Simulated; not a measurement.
## Band-structure calculation of HfTaN3

- system: HfTaN3 (P-6m2, 5 atoms in the cell)
- method: DFT PBE, scalar-relativistic, plane waves, PAW, no spin polarisation

The structure was made by a generator, so it may or may not be a known phase. Figures and captions count atoms from 1; the log counts them from 0 in places.

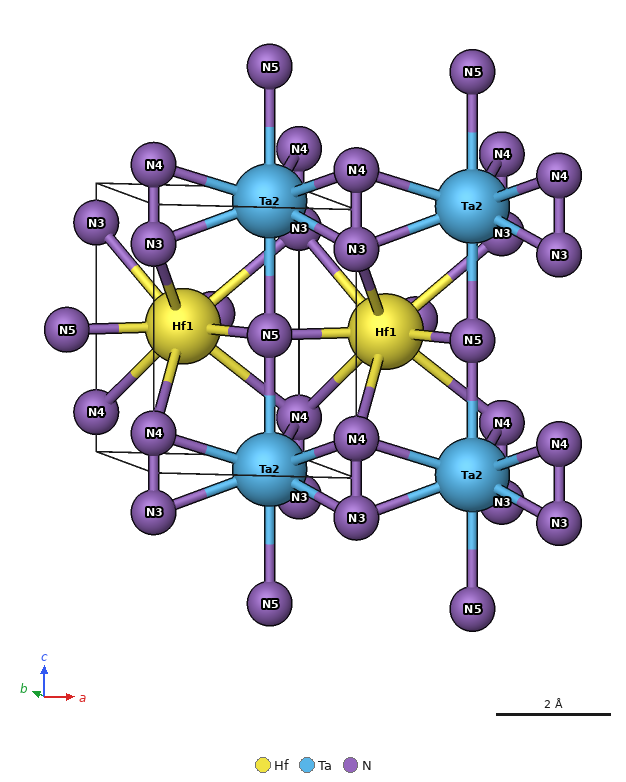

**Figure 1.** The structure as given in the input (ball-and-stick view of the cell of the calculation, repeated 2 × 1 × 1, seen slightly off an axis; bonded neighbours outside the cell are drawn too; atoms are numbered from 1 in the order of the input).

Results in brief:

- outcome: converged
- space group (tolerance 0.01 Å): P-6m2 (187)
- electrons treated: 54
- free energy: −26807.7390 eV
- Fermi energy: 19.345 eV
- gap on the k-point mesh: none (metallic)
- pressure: 0.00 GPa
- largest force (length of the vector): under 0.001 eV/Å
- hardware: 1 thread of AMD EPYC (Zen 5), 64 GiB of memory available, shared host
- wall time: 55 s
- peak memory: 0.56 GiB

Remarks:

Spin–orbit coupling is left out, which matters for Hf and Ta.

Input file:
```yaml
crystal:
  lattice:
    - [3.6707455019, 0.0, 0.0]
    - [-1.835372751, 3.1789588555, 0.0]
    - [0.0, 0.0, 4.7409799]
  atoms:
    - { symbol: Hf, position: [0.3333333333, 0.6666666667, 0.5] }
    - { symbol: Ta, position: [0.6666666667, 0.3333333333, 0.0] }
    - { symbol: "N", position: [0.0, 0.0, 0.8527883275] }
    - { symbol: "N", position: [0.0, 0.0, 0.1472116725] }
    - { symbol: "N", position: [0.6666666667, 0.3333333333, 0.5] }
basis:
  ecutwfc: 420
kpoints:
  mp_grid: { grid: [12, 12, 8] }
  band_path:
    path:
      - [[0.0, 0.0, 0.0], [0.5, 0.0, 0.0], [0.33333333, 0.33333333, 0.0], [0.0, 0.0, 0.0], [0.0, 0.0, 0.5], [0.5, 0.0, 0.5], [0.33333333, 0.33333333, 0.5], [0.0, 0.0, 0.5]]
      - [[0.5, 0.0, 0.5], [0.5, 0.0, 0.0]]
      - [[0.33333333, 0.33333333, 0.5], [0.33333333, 0.33333333, 0.0]]
    npoints: 14
hamiltonian:
  xc: pbe
scf:
  occupations: { method: gaussian, width: 0.1 }
  n_extra_bands: 12
output:
  forces: true
  stress: true
  eigenvalues: true
  populations: true
  dos: { projected: true, de: 0.02, nscf_kmesh: { grid: [15, 15, 10] } }
  bader: true
  write_density: true
  write_potential: true
  elf: true
  volumetric_format: npy
```

Launched with:
```bash
dft run input.yaml --threads 1 --pin off --max-ram 2560MiB --backend cpu --events-out ev --progress --plain --runs-dir out
```

The program's output:
```
scf.n_extra_bands = 12 over 27 filled bands (N_el = 54.0): the run solves 39 bands
Engine: dft, x86_64-unknown-linux-gnu
Pseudopotentials: kind: paw
Pseudopotential: Hf, paw, valence charge 26, recommended cutoff 420 eV (normal), Hf.paw
Pseudopotential: Ta, paw, valence charge 13, recommended cutoff 420 eV (normal), Ta.paw
Pseudopotential: N, paw, valence charge 5, recommended cutoff 420 eV (normal), N.paw
Functional definition: PBE
  parameter kappa = 0.804
  parameter beta = 0.06672455060314922
  exchange = pbe_x(kappa = kappa, mu = beta*pi^2/3)
  correlation = pbe_c(beta = beta)
Crystal: 5 atoms, lattice volume = 55.323 Å³
Basis set: ecut = 420 eV, 1071 PW (Γ), exchange–correlation on 50×50×64 points (8 copies of the dense FFT grid, shifted against one another)
Bands: 39, of which v1, the nominal top of the filled ones, is band 27 counted from 1 (26 counted from 0)
Symmetry: 12 space group operations
Space group: P-6m2 (ITA 187), of the structure as read, at distance tolerance 3.8e-5 Å
k-points: 95 of 1152 (time reversal used)
Non-local potential: Hf, projectors of the file, l = 0: 3, l = 1: 2, l = 2: 2, l = 3: 3
Non-local potential: Ta, projectors of the file, l = 0: 3, l = 1: 2, l = 2: 2, l = 3: 1
Non-local potential: N, projectors of the file, l = 0: 2, l = 1: 2, l = 2: 1
PAW form: soft (Blöchl's): semilocal exchange-correlation on the pseudo side does not see the compensation charge
PAW one-centre angular grid: Hf, 590 points (default); XC on 64 Gauss nodes
PAW one-centre angular grid: Ta, 590 points (default); XC on 64 Gauss nodes
PAW one-centre angular grid: N, 110 points (default); XC on 64 Gauss nodes
Initial density: superposition of atomic densities (neutral atoms: chi_scale 0, normalization atom), corrected by the library's trained network
Initial wavefunctions: pseudopotential atomic-orbital guess
Functional: x = pbe(κ = 0.804, μ = 0.2195149727645171), c = pbe(β = 0.06672455060314922)
SCF iter   1: F=—  HF=-26807.746459 eV  |F-HF|=—  |Δ(HF+E_count)|=         —  Δρ=9.83e-3  dr2=5.06e-2  ethr=1.77e-3  ⟨swp⟩=5.4  Hψ=15658  notcnv=0  defer=121
preconditioner: auto → Kerker (q_TF=auto, 2.717 Å⁻¹)  [metal: Δε(μ)=0.078 eV  Ē_g=17.035 eV  σ=0.100 eV  W_gap=0.38  n_scr=22 (ndim 8)  ℏωp=33.1 eV  f_vac=0.000  D(μ)=0.64/eV (n_scr^D=2)]
SCF iter   2: F=—  HF=-26807.742357 eV  |F-HF|=—  |Δ(HF+E_count)|=   4.10e-3  Δρ=5.99e-3  dr2=2.00e-2  ethr=9.37e-5  ⟨swp⟩=1.0  Hψ=4465  notcnv=0  defer=134
SCF iter   3: F=—  HF=-26807.739628 eV  |F-HF|=—  |Δ(HF+E_count)|=   2.73e-3  Δρ=1.19e-3  dr2=1.17e-3  ethr=3.70e-5  ⟨swp⟩=2.5  Hψ=4760  notcnv=0  defer=134
SCF iter   4: F=—  HF=-26807.739292 eV  |F-HF|=—  |Δ(HF+E_count)|=   3.36e-4  Δρ=6.50e-4  dr2=3.57e-4  ethr=2.16e-6  ⟨swp⟩=2.0  Hψ=5766  notcnv=0  defer=134
SCF iter   5: F=—  HF=-26807.739095 eV  |F-HF|=—  |Δ(HF+E_count)|=   1.97e-4  Δρ=2.62e-4  dr2=9.38e-5  ethr=6.61e-7  ⟨swp⟩=2.0  Hψ=5327  notcnv=0  defer=134
SCF iter   6: F=—  HF=-26807.739000 eV  |F-HF|=—  |Δ(HF+E_count)|=   9.55e-5  Δρ=7.81e-5  dr2=1.08e-5  ethr=1.74e-7  ⟨swp⟩=2.1  Hψ=4189  notcnv=0  defer=134
SCF iter   7: F=—  HF=-26807.738997 eV  |F-HF|=—  |Δ(HF+E_count)|=   2.59e-6  Δρ=2.49e-5  dr2=8.34e-7  ethr=2.00e-8  ⟨swp⟩=2.1  Hψ=4284  notcnv=0  defer=134
SCF iter   8: F=-26807.738997 eV  HF=-26807.738997 eV  |F-HF|=4.50e-8  |Δ(HF+E_count)|=   1.03e-7  Δρ=7.36e-6  dr2=4.12e-8  ethr=1.85e-10  ⟨swp⟩=11.5  Hψ=25089  notcnv=0
SCF 1 converged in 8 iterations: F = -26807.738997 eV  dr2 = 4.12e-8
  greatest PAW one-centre occupation: 0.999 electrons in one spin orbital (limit 2), on the Ta atom at site 1 (counted from 0), in its partial waves of l = 0
NSCF: frozen V_eff on 129 k-points
NSCF: frozen V_eff on 162 k-points
SCF converged after 8 iterations
Free energy (F): -26807.738997 eV
Harris-Foulkes:  -26807.738997 eV  (|F-HF|=4.50e-8)
Internal energy: -26807.735842 eV  (E = F + TS)
E sigma→0 (E₀):  -26807.737419 eV
Entropy (-TS):   -0.003155 eV (-0.631 meV/atom)
Fermi energy:    19.344661 eV
--- Per-component energies (eV) ---
  E_band       = 3.889440
  E_kinetic    = 1182.994247
  E_local      = -6411.041409  (includes V_loc(G=0)·N_el)
  E_nonlocal   = -1092.257277
  E_hartree    = 2885.432563
  E_xc         = -699.742717
  E_vxc        = -700.887716  (∫ρ·V_xc dr)
  E_paw        = -15704.969256  (= ΣΔE_a)
  E_vpaw       = 1254.209582  (= ΣTr[D̂ρ^β])
  E_aug_tail   = 0.000375  (compensation charges beyond the density's cutoff)
  E_ewald      = -6968.152367
  E_smearing   = -0.003155  (= −TS)
  E_closure    = 0.000000  (closes the sum)
  Σ components = -26807.738997   (vs F -26807.738997, Δ=0.00e0)
--- Forces (eV/Å), atoms counted from 1 ---
  atom   1  Hf    -0.00000000    -0.00000000     0.00000000
  atom   2  Ta     0.00000000     0.00000000     0.00000000
  atom   3  N     -0.00000000    -0.00000000    -0.00020652
  atom   4  N     -0.00000000    -0.00000000     0.00020652
  atom   5  N      0.00000000     0.00000000     0.00000000
  max |Σ_I F_I| component: 3.89e-16 eV/Å
--- Stress (GPa, compression-positive) ---
        0.000603       0.000000       0.000000
       -0.000000       0.000603       0.000000
        0.000000       0.000000      -0.002428
  P = ⅓ Tr σ = -0.0004 GPa (-0.004 kbar)
--- Band table (eV; the first three rows and the last of 95) ---
  k-point 0: bands = ["-50.2877", "-43.5067", "-16.8196", "-16.7751", "-16.7751", "-12.2440", "-12.1648", "-12.1648", "-2.3528", "3.3019", "6.4909", "6.5544", "6.5544", "6.5583", "6.5583", "6.6291", "6.6718", "7.0359", "10.7762", "10.7762", "12.2181", "14.0928", "14.0928", "16.1128", "16.1560", "16.1560", "17.0860", "18.8359", "18.8359", "20.5489", "23.1814", "23.1814", "24.8744", "24.8744", "25.3720", "26.6583", "26.6583", "26.8154", "27.4078"]
  k-point 1: bands = ["-50.2877", "-43.5068", "-16.8187", "-16.7749", "-16.7749", "-12.2491", "-12.1650", "-12.1650", "-2.3353", "3.2979", "6.4839", "6.5541", "6.5541", "6.5591", "6.5591", "6.6291", "6.6304", "7.1326", "10.7860", "10.7860", "12.1376", "13.8780", "13.8780", "15.8431", "16.4203", "16.4203", "17.2569", "18.9815", "18.9815", "20.8917", "23.1231", "23.1231", "24.4630", "24.4630", "24.7387", "26.0327", "26.8532", "26.8532", "27.5206"]
  k-point 2: bands = ["-50.2877", "-43.5068", "-16.8167", "-16.7746", "-16.7746", "-12.2614", "-12.1655", "-12.1655", "-2.2930", "3.2849", "6.4668", "6.5539", "6.5539", "6.5605", "6.5605", "6.5797", "6.6291", "7.3425", "10.8131", "10.8131", "11.8473", "13.4752", "13.4752", "15.4965", "16.9446", "16.9446", "17.6958", "19.4063", "19.4063", "21.1822", "22.7900", "22.7900", "23.8232", "23.8232", "23.9073", "25.0781", "27.1004", "27.1004", "28.3797"]
  k-point 94: bands = ["-50.2830", "-43.4992", "-16.9405", "-16.8656", "-16.8020", "-12.3598", "-12.3068", "-12.2261", "-1.6242", "4.7939", "6.2865", "6.5507", "6.5613", "6.5675", "6.5753", "6.5785", "6.6071", "6.6277", "10.1678", "12.0319", "12.3363", "12.3557", "13.6036", "16.1894", "16.3356", "17.2333", "17.4496", "19.2898", "20.5415", "21.8330", "22.2894", "22.5937", "23.2263", "24.2042", "24.4376", "24.4545", "27.9873", "28.0847", "28.5574"]
--- Löwdin populations: 5 sites ---
  site symbol       q [e]
     0     Hf     25.1771
     1     Ta     12.0595
     2      N      5.4223
     3      N      5.4223
     4      N      5.7089
  spilling = 0.003888 (of n_electrons = 54.000000)
--- Bader charges: 5 sites ---
  site symbol  charge [e]  shift [e]
     0     Hf      1.9519     0.0035
     1     Ta      1.8619     0.0044
     2      N     -1.0762     0.0015
     3      N     -1.0762     0.0015
     4      N     -1.6614     0.0021
  estimated error of the sums over rays = 8.8e-4 e
```

File bader_charges.tsv:
```
# site	symbol	x_ang	y_ang	z_ang	partial_charge_e	electrons	volume_ang3	relative_density_drop	shared_charge_e	partial_wave_shift_e
# quadrature_error_electrons = 8.8e-4
0	Hf	0.0000	2.1193	2.3705	1.95188	70.04812	12.65	-	1.95188	0.00352
1	Ta	1.8354	1.0597	0.0000	1.86186	71.13814	12.54	-	1.86186	0.00445
2	N	0.0000	0.0000	4.0431	-1.07618	8.07618	9.72	-	-1.07618	0.00151
3	N	0.0000	0.0000	0.6979	-1.07619	8.07619	9.72	-	-1.07619	0.00151
4	N	1.8354	1.0597	2.3705	-1.66137	8.66137	10.70	-	-1.66137	0.00209
```

File populations.tsv:
```
# site	symbol	l	j	q
# orbitals = lowdin
# n_electrons = 54.000000
# spilling = 0.003888
0	Hf	0_5S	-	1.963847
0	Hf	0_6S	-	0.551823
0	Hf	1_5P	-	5.977384
0	Hf	2_5D	-	2.690095
0	Hf	3_4F	-	13.993977
1	Ta	0_5S	-	1.959478
1	Ta	0_6S	-	0.495709
1	Ta	1_5P	-	5.982391
1	Ta	2_5D	-	3.621887
2	N	0_2S	-	1.513626
2	N	1_2P	-	3.908659
3	N	0_2S	-	1.513626
3	N	1_2P	-	3.908659
4	N	0_2S	-	1.475553
4	N	1_2P	-	4.233322
```

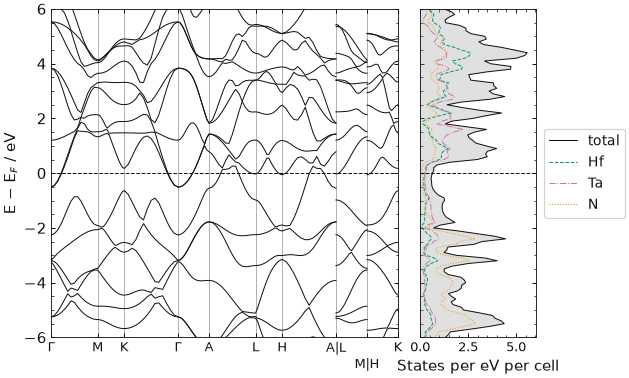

**Figure 2.** Band structure along Γ–M–K–Γ–A–L–H–A|L–M|H–K and density of states (projected on Löwdin-orthogonalised atomic shells), with energies from the Fermi level. Bands cross the Fermi level: a metal at this level of theory.

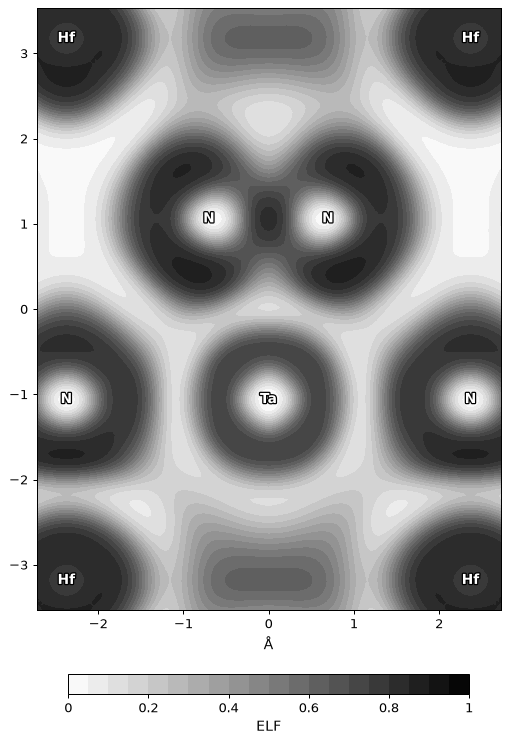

**Figure 3.** ELF on the (110) plane of the conventional cell. Atoms in the plane: Hf, Ta and N. N–N (1.40 Å): the ELF peaks at about 0.80 between the atoms (a covalent bond). Hf–N (2.12 Å): the ELF is about 0.25 at the midpoint (a polar contact without a shared pair, in a metal). Ta–N (2.23 Å): the ELF is about 0.20 at the midpoint (a polar contact without a shared pair, in a metal). Ta–N (2.37 Å): the ELF is about 0.20 at the midpoint; no shared pair; the contact is polar.5. The strong features right at Hf and Ta lie inside the PAW spheres (semicore, d or f shells) and say nothing about bonding. In a PAW calculation such maps are meaningful between the atoms, not at the nuclei.

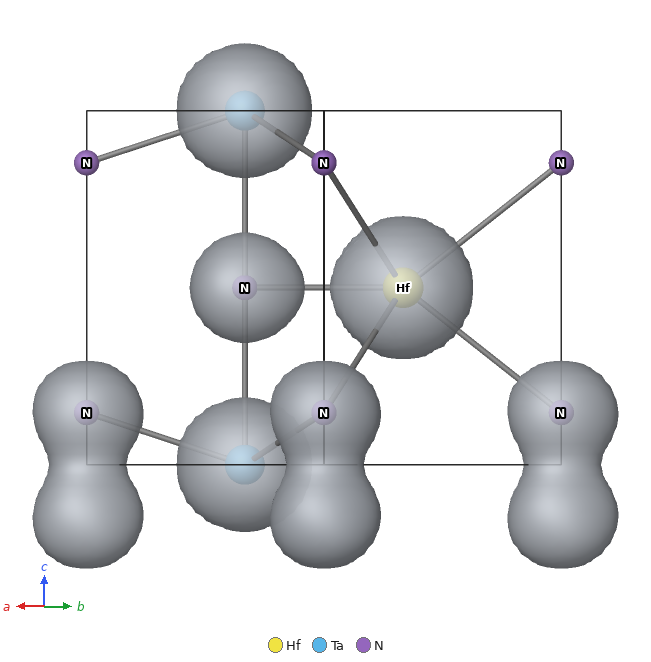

**Figure 4.** Isosurface of the valence charge density (pseudo) at 1 e/Å³ (grey), seen along [110]. Sticks mark near contacts. The outline is the cell set on symmetry axes. At this value the density breaks into separate islands; it holds about 70 % of the electrons treated as valence (semicore included). It is pinched off along the Hf–N (2.12 Å), Ta–N (2.23 Å) and Ta–N (2.37 Å) contacts. On the grid the lowest density along these lines, outside the cores, is 2.2 e/Å³ (N–N, 1.40 Å), 0.75 e/Å³ (Hf–N, 2.12 Å), 0.55 e/Å³ (Ta–N, 2.23 Å) and 0.4 e/Å³ (Ta–N, 2.37 Å).

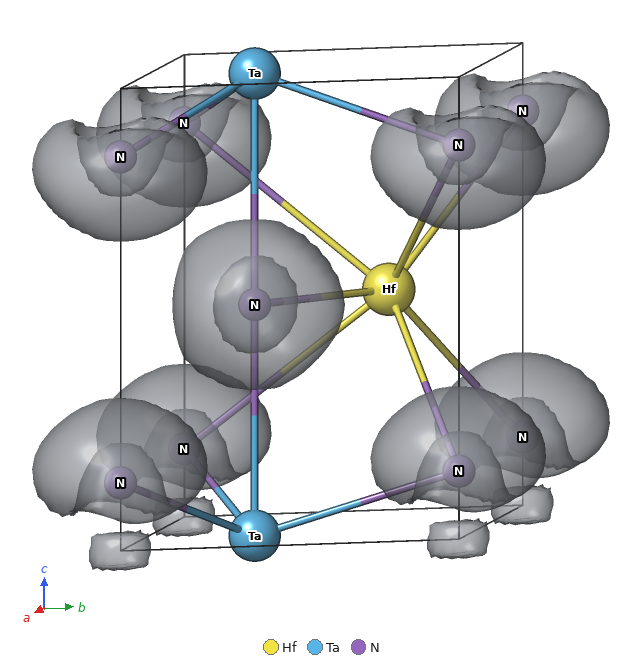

**Figure 5.** Isosurface of the ELF at 0.7 (grey), seen at an oblique angle. Only the valence region is drawn (cores and ρ < 0.01 e/Å³ removed). Sticks mark near contacts. The outline is the cell set on symmetry axes. Along the contacts the grid gives the following. N–N (1.40 Å): the ELF peaks at about 0.80 between the atoms (localised, shared-pair bonding). Hf–N (2.12 Å): the ELF is about 0.25 at the midpoint; no shared pair; the contact is polar.
